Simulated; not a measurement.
## Run report: C3H4N (charge −1), single-point calculation

- system: C3H4N, charge −1
- method: RKS B3LYP-D4/def2-TZVPPD

The geometry comes from this level: PBE0-D4/def2-TZVPD.

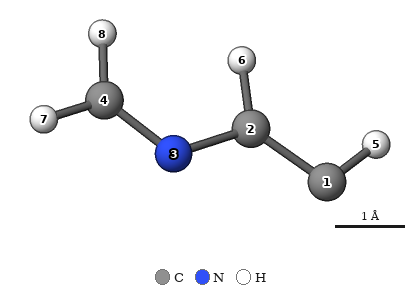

**Figure 1.** The structure (ball-and-stick view, seen at a tilt; atoms are numbered from 1 in the order of the input). Bond lengths as drawn: C–C 1.35 Å, C–H 1.09 to 1.12 Å and C–N 1.27 to 1.40 Å.

**Input file**
```yaml
crystal:
  periodic: [false, false, false]
  atoms:
    - {symbol: C, position_ang: [-0.115188, 1.850149, -0.934755]}
    - {symbol: C, position_ang: [-0.177043, 0.717372, -0.200101]}
    - {symbol: N, position_ang: [0.592773, -0.417337, -0.483316]}
    - {symbol: C, position_ang: [0.483345, -1.448434, 0.250077]}
    - {symbol: H, position_ang: [-0.830960, 2.565133, -0.473951]}
    - {symbol: H, position_ang: [-0.831670, 0.564861, 0.690695]}
    - {symbol: H, position_ang: [1.080077, -2.336745, 0.035949]}
    - {symbol: H, position_ang: [-0.201333, -1.495000, 1.115401]}
basis:
  gaussian: {orbitals: "def2-TZVPPD.json"}
total_charge: -1
hamiltonian: {xc: {name: B3LYP}, dispersion: d4}
```

Command:
```bash
dft run in.yaml --threads 2 --pin off --events-out ev --progress --plain --max-ram 4352MiB
```

**Output**
```
Functional definition: B3LYP
  name "B3LYP"
  cite "Stephens, Devlin, Chabalowski & Frisch, J. Phys. Chem. 98, 11623 (1994) doi:10.1021/j100096a001"
  cite "Becke, Phys. Rev. A 38, 3098 (1988) doi:10.1103/PhysRevA.38.3098"
  cite "Lee, Yang & Parr, Phys. Rev. B 37, 785 (1988) doi:10.1103/PhysRevB.37.785"
  cite "Vosko, Wilk & Nusair, Can. J. Phys. 58, 1200 (1980) doi:10.1139/p80-159"
  parameter a0 = 0.2
  parameter ax = 0.72
  parameter ac = 0.81
  exchange = (1 - a0 - ax)*slater_x + ax*b88_x + a0*exact_x
  correlation = (1 - ac)*vwn_rpa_c + ac*lyp_c
937 factors; their error is unknown
mean field evaluation 1: about -4659.9896 eV, gradient 4.4e1 eV
mean field evaluation 2: about -4612.0446 eV, gradient 9.5e1 eV
mean field evaluation 4: about -4664.8741 eV, gradient 1.3e1 eV
mean field evaluation 8: about -4665.4520 eV, gradient 2.5e-1 eV
mean field evaluation 16: about -4665.4445 eV, gradient 5.1e-4 eV
mean field -4665.44449560 eV, -171.4519228614 hartree, gradient 6.4e-5 eV, S^2 0.000000; 0 other end points of the search recorded, 0 dependent functions left out
reference -4665.44475399 eV, -171.4519323570 hartree; 15, 15 occupied and 201, 201 virtual orbitals, 937 factors
Total energy: -4665.68524842 eV, -171.4607703643 hartree
```

**Summary**

| quantity | value |
| --- | --- |
| outcome | converged |
| total energy | −4665.6852 eV |
| mean-field energy | −4665.4448 eV |
| dispersion energy | −0.2405 eV |
| SCF solution under orbital rotations | stable |
| hardware | 2 threads of Arm Neoverse V1, 23 GiB of memory available, shared host |
| wall time | 3.6 s (CPU time 6.9 s) |
| peak memory | 0.4 GiB |
